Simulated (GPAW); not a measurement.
NiO2 (R-3m), treated twice.

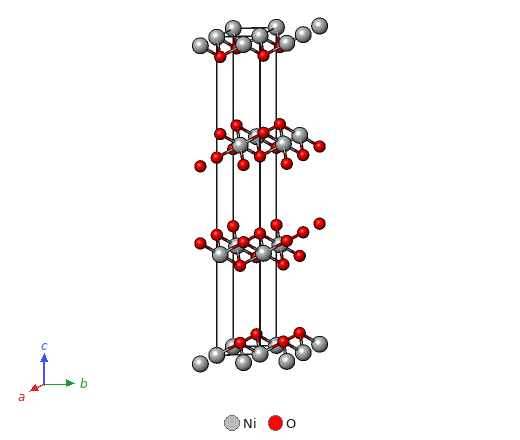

The structure (nickel light grey, oxygen red). Bonds to atoms that aren't drawn are left out. 2×2×1 conventional cells are drawn. Some periodic images of atoms are drawn too.

```xyz
3
Lattice="1.4021 0.8095 6.9743 -1.4021 0.8095 6.9743 0.0000 -1.6190 6.9743" Properties=species:S:1:pos:R:3 pbc="T T T"
Ni    0.0000    0.0000    0.0000
O     0.0000    0.0000   12.9975
O     0.0000    0.0000    7.9254
```

The cell and positions are those that the Materials Project relaxed with its own functionals (PBE, PBE+U or r2SCAN), kept fixed.

The first (GPAW, G0W0 on LDA, PAW, 4×4×4 mesh, 74 bands, screening to 78 eV, Godby-Needs plasmon pole) moved the gap on the mesh from 1.30 eV to 3.33 eV.

Q: What gap does the second give (GPAW, G0W0 on LDA, PAW, 4×4×4 mesh, 74 bands, screening to 78 eV, full frequency, Hilbert transform)?

3.17 eV, that is −0.17 eV from the first. The treatment of frequency matters here.

These stock PAW sets were not made for GW.

In the G0W0 run levels were corrected at 3 k points alone, so a gap called «on the mesh» is the least over those, and an edge elsewhere would be missed.

Measured cost of this study's runs, whether or not they are used above (GPAW, LDA, NiO2, 3 atoms, cutoff 600 eV), all on 4 MPI ranks of Arm Neoverse V2, shared host:

| run | k-mesh | bands | screening cutoff | frequencies | wall time |
| --- | --- | --- | --- | --- | --- |
| SCF | 10×10×10 | – | – | – | 83 s |
| states at fixed density | 4×4×4 | 169 | – | – | 38 s |
| G0W0 | 4×4×4 | 74 | 78 eV | plasmon pole | 2.7 min |
| G0W0 | 4×4×4 | 74 | 78 eV | full frequency | 2.9 min |

Each time is that of one step. Some steps read the files of earlier runs, which need not all be listed here.

[Paths, hosts, dates, memory and timing lines, banners, echoed tables and standing remarks are left out of the program output.]

[Logs are printed without paths, hosts, clocks, repeated set-up lines and the standing remarks that a program may print on its own settings, such as how far it seeks lower states.]

[Runs of the session that timed out or met a known fault of the program may be left out.]

[Hosts, paths, dates, database ids (printed as entryN), source tags and the programs' standing remarks are cut or masked in the printed files.]
